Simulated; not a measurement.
# PtSe2 (Sudovikovite): a single-point run

Aim: a sound single-point run of PtSe2 (Sudovikovite). The structure is shown as the input types it.

Method: DFT, r2SCAN, all-electron PAW with datasets made for the crystal, scalar-relativistic.

**What is known from experiment.**

Angle-resolved photoemission on a single crystal, cleaved in situ and held at 20 K, shows a type-II Dirac point on the Γ–A line. It lies 1.48 eV below the Fermi level at kz = 0.37 c*, where c* = 2π/c, and the cone is strongly tilted along the out-of-plane direction [1].

X-ray photoelectron spectroscopy places the main Pt 4f component, assigned to PtSe₂, at about 72.3 eV in films made by selenising platinum layers 0.5 nm [4] and 5 nm [2] thick. Both spectra also contain smaller contributions from oxides and unreacted metal [2, 4]. A film grown by metal-organic chemical vapour deposition gives 73.3 eV, with C 1s as the charge reference [5]. The two positions differ by 1.0 eV, so the absolute binding energy is less certain than either figure suggests.

Raman spectroscopy at room temperature gives the in-plane Eg mode at about 175 cm⁻¹ and the out-of-plane A1g mode at 205 cm⁻¹ in a bulk crystal [1]. Selenised films give about 176 and 210 cm⁻¹, the Eg mode rising slightly as the film becomes thinner [2]. Rounded positions near 200 and 300 cm⁻¹, given for Eg and A1g in bulk and atomically thin samples [3], conflict with these measurements and should not be used for comparison. Anharmonicity and thermal expansion should put the room-temperature frequencies slightly below those of a static harmonic calculation.

A weaker feature near 230 cm⁻¹ in selenised films is attributed to a longitudinal optical mode by analogy with related layered compounds [2]. In the film from 0.5 nm of platinum it resolves into peaks near 230 and 237 cm⁻¹, assigned jointly to the A2u and Eu longitudinal modes [4].

Low-frequency Raman and coherent phonon spectroscopy follow the layer-breathing modes of films grown by molecular beam epitaxy on ZnO(0001). Through a linear chain model, these yield C33 = 31.8 ± 0.95 GPa and, extrapolated to the bulk, a cross-plane longitudinal sound velocity of 1873 ± 42 m/s [6].

Sources

[1] "Experimental evidence of type-II Dirac fermions in PtSe2" (2017, arXiv:1703.04242)
[2] "High-performance hybrid electronic devices from layered PtSe2 films grown at low temperature" (2016, arXiv:1606.08673)
[3] "Atomically thin noble metal dichalcogenide: a broadband mid-infrared semiconductor" (2018, doi:10.1038/s41467-018-03935-0)
[4] "Raman Characterization of Platinum Diselenide Thin Films" (2015, arXiv:1512.09317)
[5] "Metal-Organic Chemical Vapor Deposition of PtSe2" (2023, arXiv:2301.13709)
[6] "Phonon dynamics and thermal conductivity of PtSe2 thin films: Impact of crystallinity and film thickness on heat dissipation" (2021, arXiv:2111.13395)

The runs below aren't set against these values.

### Step 1. Starting point

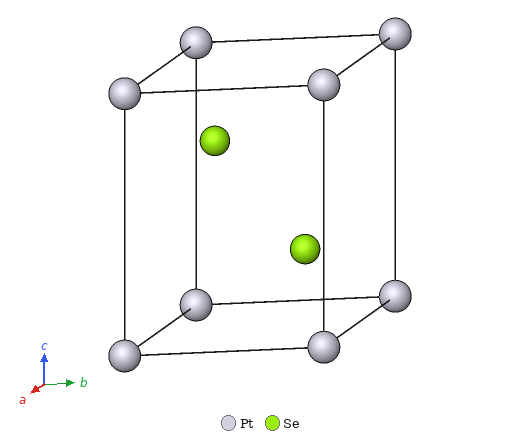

The starting structure, seen slightly off an axis (platinum light grey, selenium green). Atoms on the faces are drawn again on the opposite ones.

As a file:

```cif
data_structure
_symmetry_space_group_name_H-M 'P-3m1'
_symmetry_Int_Tables_number 164
_cell_length_a 7.0544
_cell_length_b 7.0544
_cell_length_c 9.5196
_cell_angle_alpha 90.000
_cell_angle_beta 90.000
_cell_angle_gamma 120.000
_cell_volume 410.27
loop_
_atom_site_label
_atom_site_type_symbol
_atom_site_symmetry_multiplicity
_atom_site_Wyckoff_symbol
_atom_site_fract_x
_atom_site_fract_y
_atom_site_fract_z
_atom_site_occupancy
Pt1 Pt 1 a 0.00000 0.00000 0.00000 1
Se1 Se 2 d 0.33333 0.66667 0.25564 1
```

### Step 2. The calculation

input.yaml reads:

```yaml
crystal:
  lattice:
    - [7.05439381, 0.0, 0.0]
    - [-3.52719691, 6.10928425, 0.0]
    - [0.0, 0.0, 9.5195993]
  atoms:
    - { symbol: Pt, position: [0.0, 0.0, 0.0] }
    - { symbol: Se, position: [0.3333333333, 0.6666666667, 0.2556425569] }
    - { symbol: Se, position: [0.6666666667, 0.3333333333, 0.7443574431] }
kpoints:
  mp_grid: { grid: [11, 11, 7] }
scf:
  occupations: { method: fermi_dirac, width: 0.05 }
  max_iter: 75
hamiltonian:
  xc: r2scan
  pseudopotentials: { kind: all_electron, datasets: crystal }
output:
  forces: true
  stress: true
  eigenvalues: true
  efg: { contact_densities: true }
```

Started as:

```bash
> dft run input.yaml --threads 1 --pin off --max-ram 3072MiB --backend cpu --events-out ev --progress --plain --runs-dir out
```

Output:

```text
hamiltonian.pseudopotentials.datasets: crystal makes datasets for this crystal and solves the spheres of its atoms anew in each pass: cutoff 220.0 eV, the density's 1540.0 eV; for an error of 0.50 meV an atom under PBE, 1.5 meV for the cell; an energy difference from a run of another recipe may be off by several times the error for the cell, under r2SCAN by more, where some 0.1 meV an atom stays at smaller errors; Se in spheres of 1.376 Å, 6 of its electrons in bands; Pt in spheres of 1.376 Å, 18 of its electrons in bands
Pt: output.efg is read without spin–orbit coupling, which moves field gradients at and beside such atoms by some per cent and up to a factor of two; PAW files take it under magnetization.noncollinear and magnetization.spin_orbit
Engine: dft
Pseudopotentials: kind: all_electron
Pseudopotential: Pt, paw, valence charge 18, recommended cutoff 220 eV (normal), Koelling and Harmon's equation, gaussian nucleus
Pseudopotential: Se, paw, valence charge 6, recommended cutoff 220 eV (normal), Koelling and Harmon's equation, gaussian nucleus
Functional definition: r2SCAN
  parameter k0 = 0.174
  parameter k1 = 0.065
  parameter a1 = 4.9479
  exchange = r2scan_x(k0 = k0, k1 = k1, a1 = a1)
  correlation = r2scan_c
Crystal: 3 atoms, lattice volume = 410.269 Å³
Basis set: ecut = 220 eV, 3113 PW (Γ), exchange–correlation on 144×144×192 points (27 copies of the dense FFT grid, shifted against one another)
Bands: 19, of which v1, the nominal top of the filled ones, is band 15 counted from 1 (14 counted from 0)
Symmetry: 12 space group operations
Space group: P-3m1 (ITA 164), of the structure as read, at distance tolerance 7.4e-5 Å
k-points: 94 of 847
Non-local potential: Pt, projectors of the file, l = 0: 3, l = 1: 2, l = 2: 2
Non-local potential: Se, projectors of the file, l = 0: 1, l = 1: 1
PAW form: soft (Blöchl's): semilocal exchange-correlation on the pseudo side does not see the compensation charge
PAW one-centre angular grid: Pt, 590 points (default); XC on its mesh's 1817 points in the sphere
PAW one-centre angular grid: Se, 302 points (default); XC on its mesh's 1903 points in the sphere
Initial wavefunctions: pseudopotential atomic-orbital guess
Functional: x = r2scan, c = r2scan; τ floored in thin density (d = 2e-4 eV/Å³)
iter 1 solved again at ethr=1.00e-1 eV; its pass at ethr=1.00e-1 eV (dr2=6.24e1 eV) is discarded
SCF iter   1: F=—  HF=-633277.252349 eV  |F-HF|=—  |Δ(HF+E_count)|=         —  Δρ=6.21e-2  dr2=6.25e1  dr2_τ=2.33e-1  ethr=1.00e-1  ⟨swp⟩=2.0  Hψ=8249  notcnv=0
preconditioner: auto → LDOS  [metal: Δε(μ)=0.000 eV  Ē_g=3.906 eV  σ=0.050 eV  W_gap=0.00  n_scr=34 (ndim 8)  ℏωp=8.6 eV  f_vac=0.517  D(μ)=44.63/eV (n_scr^D=588)  β→1.0]
SCF iter   2: F=—  HF=-633276.842419 eV  |F-HF|=—  |Δ(HF+E_count)|=   4.10e-1  Δρ=2.56e-2  dr2=1.40e1  dr2_τ=4.53e-1  ethr=1.00e-1  ⟨swp⟩=2.0  Hψ=3572  notcnv=0
SCF iter   3: F=—  HF=-633276.860763 eV  |F-HF|=—  |Δ(HF+E_count)|=   1.83e-2  Δρ=2.56e-2  dr2=5.43e0  dr2_τ=4.24e-2  ethr=4.66e-2  ⟨swp⟩=2.0  Hψ=3576  notcnv=0  defer=4
SCF iter   4: F=—  HF=-633276.594149 eV  |F-HF|=—  |Δ(HF+E_count)|=   2.67e-1  Δρ=6.88e-3  dr2=6.53e-1  dr2_τ=2.91e-2  ethr=1.81e-2  ⟨swp⟩=2.2  Hψ=3589  notcnv=0  defer=16
SCF iter   5: F=—  HF=-633276.583805 eV  |F-HF|=—  |Δ(HF+E_count)|=   1.03e-2  Δρ=1.08e-2  dr2=8.07e-1  dr2_τ=3.38e-3  ethr=2.18e-3  ⟨swp⟩=3.0  Hψ=4324  notcnv=0  defer=90
iter 6 solved again at ethr=3.97e-5 eV; its pass at ethr=2.18e-3 eV (dr2=1.19e-2 eV) is discarded
SCF iter   6: F=—  HF=-633276.562542 eV  |F-HF|=—  |Δ(HF+E_count)|=   2.13e-2  Δρ=1.56e-3  dr2=1.18e-2  dr2_τ=2.14e-4  ethr=3.97e-5  ⟨swp⟩=3.0  Hψ=7233  notcnv=0  defer=94
SCF iter   7: F=—  HF=-633276.580735 eV  |F-HF|=—  |Δ(HF+E_count)|=   1.82e-2  Δρ=2.12e-3  dr2=2.92e-2  dr2_τ=3.34e-5  ethr=3.95e-5  ⟨swp⟩=3.8  Hψ=3831  notcnv=0  defer=81
SCF iter   8: F=—  HF=-633276.599767 eV  |F-HF|=—  |Δ(HF+E_count)|=   1.90e-2  Δρ=2.53e-3  dr2=6.19e-2  dr2_τ=3.70e-4  ethr=3.95e-5  ⟨swp⟩=4.0  Hψ=4400  notcnv=0  defer=57
SCF iter   9: F=—  HF=-633276.600138 eV  |F-HF|=—  |Δ(HF+E_count)|=   3.70e-4  Δρ=1.20e-3  dr2=1.80e-2  dr2_τ=2.10e-4  ethr=3.95e-5  ⟨swp⟩=2.4  Hψ=3520  notcnv=0  defer=39
SCF iter  10: F=—  HF=-633276.600214 eV  |F-HF|=—  |Δ(HF+E_count)|=   7.61e-5  Δρ=7.76e-4  dr2=6.51e-3  dr2_τ=1.02e-5  ethr=3.95e-5  ⟨swp⟩=2.4  Hψ=3470  notcnv=0  defer=34
SCF iter  11: F=—  HF=-633276.601241 eV  |F-HF|=—  |Δ(HF+E_count)|=   1.03e-3  Δρ=2.99e-4  dr2=1.06e-3  dr2_τ=2.11e-6  ethr=2.17e-5  ⟨swp⟩=2.3  Hψ=4124  notcnv=0  defer=27
SCF iter  12: F=—  HF=-633276.601256 eV  |F-HF|=—  |Δ(HF+E_count)|=   1.51e-5  Δρ=7.80e-5  dr2=7.88e-5  dr2_τ=1.70e-8  ethr=3.53e-6  ⟨swp⟩=2.2  Hψ=3447  notcnv=0  defer=23
SCF iter  13: F=—  HF=-633276.601300 eV  |F-HF|=—  |Δ(HF+E_count)|=   4.40e-5  Δρ=5.24e-5  dr2=3.05e-5  dr2_τ=5.01e-8  ethr=2.63e-7  ⟨swp⟩=2.3  Hψ=3441  notcnv=0  defer=23
SCF iter  14: F=—  HF=-633276.601306 eV  |F-HF|=—  |Δ(HF+E_count)|=   6.33e-6  Δρ=1.97e-5  dr2=3.04e-6  dr2_τ=1.33e-8  ethr=1.02e-7  ⟨swp⟩=2.2  Hψ=3430  notcnv=0  defer=20
SCF iter  15: F=—  HF=-633276.601307 eV  |F-HF|=—  |Δ(HF+E_count)|=   1.00e-6  Δρ=2.20e-5  dr2=3.00e-6  dr2_τ=1.45e-8  ethr=1.01e-8  ⟨swp⟩=3.2  Hψ=3637  notcnv=0  defer=18
SCF iter  16: F=—  HF=-633276.601308 eV  |F-HF|=—  |Δ(HF+E_count)|=   9.16e-7  Δρ=5.24e-6  dr2=2.73e-7  dr2_τ=1.13e-9  ethr=1.00e-8  ⟨swp⟩=2.2  Hψ=3422  notcnv=0  defer=16
SCF iter  17: F=—  HF=-633276.601308 eV  |F-HF|=—  |Δ(HF+E_count)|=   2.02e-7  Δρ=2.44e-6  dr2=6.91e-8  dr2_τ=7.10e-11  ethr=9.11e-10  ⟨swp⟩=2.2  Hψ=3421  notcnv=0  defer=17
SCF iter  18: F=—  HF=-633276.601308 eV  |F-HF|=—  |Δ(HF+E_count)|=   1.17e-7  Δρ=3.45e-6  dr2=6.47e-8  dr2_τ=2.89e-10  ethr=2.30e-10  ⟨swp⟩=3.1  Hψ=4121  notcnv=0  defer=8
SCF iter  19: F=-633276.601308 eV  HF=-633276.601308 eV  |F-HF|=4.89e-9  |Δ(HF+E_count)|=   7.80e-9  Δρ=5.91e-7  dr2=3.60e-9  dr2_τ=2.50e-11  ethr=2.16e-10  ⟨swp⟩=2.1  Hψ=3418  notcnv=0  defer=6
SCF 1 converged in 19 iterations: F = -633276.601309 eV  dr2 = 3.60e-9
  Residual-converged pass: ⟨swp⟩=3.0  Hψ=3761  notcnv=0  max |occ|·‖R‖ = 6.4e-6 eV (tolerance 6.5e-6 eV)  dr2=3.49e-9  dr2_τ=2.31e-11  dr2_onsite=1.24e-8  max |Δocc| = 4.4e-10
SCF converged after 19 iterations
Free energy (F): -633276.601309 eV
Harris-Foulkes:  -633276.601309 eV  (|F-HF|=4.89e-9)
Internal energy: -633276.306568 eV  (E = F + TS)
E sigma→0 (E₀):  -633276.453939 eV
Entropy (-TS):   -0.294741 eV (-98.247 meV/atom)
Past the cutoff: the bands carry plane waves up to 2.50 times it, of which those up to 1.5 times it add -0.000963 eV an atom, each by itself; the spheres take 0.001388 eV an atom off the energy for waves past 2.50 times it
Past the cutoffs: a stress includes 0.0002 GPa for waves and charges beyond them, in addition to the slope of what the spheres take
In the spheres:  the bands' charges fall short by 3.9e-6 e at most (sound up to 1e-3)
Fermi energy:    -3.543373 eV
--- Per-component energies (eV) ---
  The terms above E_closure are by the made datasets' own strengths, without shells solved beside the bands.
--- Forces (eV/Å), atoms counted from 1 ---
  atom   1  Pt     0.00000000    -0.00000000     0.00000000
  atom   2  Se     0.00000000    -0.00000000    -0.35033289
  atom   3  Se     0.00000000     0.00000000     0.35033289
  max |Σ_I F_I| component: 5.55e-17 eV/Å
--- Stress (GPa, compression-positive) ---
       -0.988704       0.000000       0.000000
        0.000000      -0.988704      -0.000000
        0.000000      -0.000000      -0.736949
  P = ⅓ Tr σ = -0.9048 GPa (-9.048 kbar)
--- PAW observables at the nuclei: V_zz in 10²¹ V/m², potentials from the cell's mean, atoms counted from 1 ---
  atom   1  Pt V_zz =    -2.451807   η = 0.0000   by run symmetry: allowed
            electrostatic potential = -16099.854665 V   contact ρ = 12051798.049132 e/Å³
  atom   2  Se V_zz =    +1.217222   η = 0.0000   by run symmetry: allowed
            electrostatic potential = -4698.844494 V   contact ρ = 262566.538277 e/Å³
  atom   3  Se V_zz =    +1.217222   η = 0.0000   by run symmetry: allowed
            electrostatic potential = -4698.844494 V   contact ρ = 262566.538277 e/Å³
--- Band table (eV; the first three rows and the last of 94) ---
  k-point 0: bands = ["-101.0514", "-54.8339", "-54.8339", "-54.8026", "-14.7244", "-14.7200", "-3.8780", "-3.8708", "-3.8708", "-3.8160", "-3.8160", "-3.7313", "-3.5798", "-3.5798", "-3.5467", "-3.5064", "-3.5064", "-2.9194"]
  k-point 1: bands = ["-101.0514", "-54.8339", "-54.8339", "-54.8026", "-14.7242", "-14.7203", "-3.8753", "-3.8704", "-3.8704", "-3.8159", "-3.8159", "-3.7285", "-3.5829", "-3.5829", "-3.5568", "-3.5038", "-3.5038", "-2.9138"]
  k-point 2: bands = ["-101.0514", "-54.8339", "-54.8339", "-54.8026", "-14.7236", "-14.7209", "-3.8693", "-3.8693", "-3.8690", "-3.8156", "-3.8156", "-3.7206", "-3.5892", "-3.5892", "-3.5809", "-3.4988", "-3.4988", "-2.9014"]
  k-point 93: bands = ["-101.0514", "-54.8339", "-54.8339", "-54.8026", "-14.7217", "-14.7216", "-3.8517", "-3.8434", "-3.8270", "-3.8199", "-3.8134", "-3.7798", "-3.6532", "-3.6469", "-3.6202", "-3.5010", "-3.4965", "-2.7951"]
```

Wall time 2.8 min (1 thread of Arm Neoverse V1, shared host); peak memory 1.7 GiB.

### Step 3. Can this be trusted?

This run ends as converged, with warnings (crystal datasets made, gradients without spin orbit). Convergence says nothing about whether the input makes sense.

Lengths in bohr were typed where ångström are read, so every distance is 1.89 times too long and the bonds are broken. The shortest distance in the input is 4.74 Å, between atoms 1 (Pt) and 3 (Se).

Fix: convert the lengths to the unit that the input reads.

### Step 4. Second run, to compare

Other changes include scf.max_iter.

Changes to input.yaml since step 2:

```diff
@@ -2,5 +2,5 @@
   lattice:
-    - [7.05439381, 0.0, 0.0]
-    - [-3.52719691, 6.10928425, 0.0]
-    - [0.0, 0.0, 9.5195993]
+    - [3.7330244905, 0.0, 0.0]
+    - [-1.8665122452, 3.2328940417, 0.0]
+    - [0.0, 0.0, 5.0375550742]
   atoms:
@@ -13,3 +13,2 @@
   occupations: { method: fermi_dirac, width: 0.05 }
-  max_iter: 75
 hamiltonian:
```

Started as:

```bash
> dft run input.yaml --threads 1 --pin off --max-ram 3072MiB --backend cpu --events-out ev --progress --plain --runs-dir out
```

Excerpt of the output:

```text
[...]
Basis set: ecut = 360 eV, 945 PW (Γ), exchange–correlation on 96×96×135 points (27 copies of the dense FFT grid, shifted against one another)
[...]
k-points: 94 of 847
[...]
SCF iter   1: F=—  HF=-633291.129543 eV  |F-HF|=—  |Δ(HF+E_count)|=         —  Δρ=7.71e-2  dr2=3.90e0  dr2_τ=1.32e-1  ethr=6.65e-3  ⟨swp⟩=4.3  Hψ=14113  notcnv=0
preconditioner: auto → Resta (q_TF=auto, 2.641 Å⁻¹)  ε∞=5.6  [insulator: Δε(μ)=0.222 eV  Ē_g=10.453 eV  σ=0.050 eV  W_gap=0.68  n_scr=22 (ndim 8)  ℏωp=22.3 eV  f_vac=0.015  D(μ)=0.03/eV (n_scr^D=0)  ε∞_Penn≈5.6]
[...]
SCF iter   2: F=—  HF=-633290.610167 eV  |F-HF|=—  |Δ(HF+E_count)|=   5.19e-1  Δρ=2.21e-2  dr2=1.32e-1  dr2_τ=5.90e-2  ethr=2.62e-4  ⟨swp⟩=2.9  Hψ=12106  notcnv=0  defer=23
[...]
SCF iter  19: F=—  HF=-633290.695787 eV  |F-HF|=—  |Δ(HF+E_count)|=   1.75e-9  Δρ=5.06e-6  dr2=2.24e-8  dr2_τ=1.58e-9  ethr=2.73e-11  ⟨swp⟩=3.7  Hψ=6335  notcnv=0
SCF iter  20: F=-633290.695787 eV  HF=-633290.695787 eV  |F-HF|=1.40e-9  |Δ(HF+E_count)|=    0.00e0  Δρ=1.89e-6  dr2=3.38e-9  dr2_τ=6.86e-12  ethr=2.73e-11  ⟨swp⟩=3.0  Hψ=5542  notcnv=0
[...]
SCF converged after 20 iterations
Free energy (F): -633290.695788 eV
[...]
E sigma→0 (E₀):  -633290.693734 eV
[...]
Fermi energy:    14.966465 eV
[...]
  P = ⅓ Tr σ = 2.9007 GPa (29.007 kbar)
[...]
```

Wall time 1.9 min (1 thread of Arm Neoverse V1, shared host); peak memory 1.1 GiB.

| run | ending | energy change | pressure (GPa) | gap (eV) | force (eV/Å) | cycles | time |
| --- | --- | --- | --- | --- | --- | --- | --- |
| first try | converged | +4.70 eV/atom | -0.9 | 0.01 | 0.35 | 19 | 2.8 min |
| second try | converged | 0 | 2.9 | 0.00 | 0.00 | 20 | 1.9 min |

### Step 5. Results

| quantity | value |
| --- | --- |
| first try | converged, 19 SCF cycles |
| fault in the input | bohr typed as ångström |
| second try | converged, 20 SCF cycles |
| total energy | -633290.6958 eV |
| pressure | 2.90 GPa |
| gap on the mesh | none (metal on this mesh) |
| largest force | 0.000 eV/Å |

In words: Both runs converge, but the first lies +4.70 eV/atom from the second; on mending, the pressure goes from -0.9 to 2.9 GPa, the largest force goes from 0.35 to 0.00 eV/Å. Only the second answers the question as it was meant.
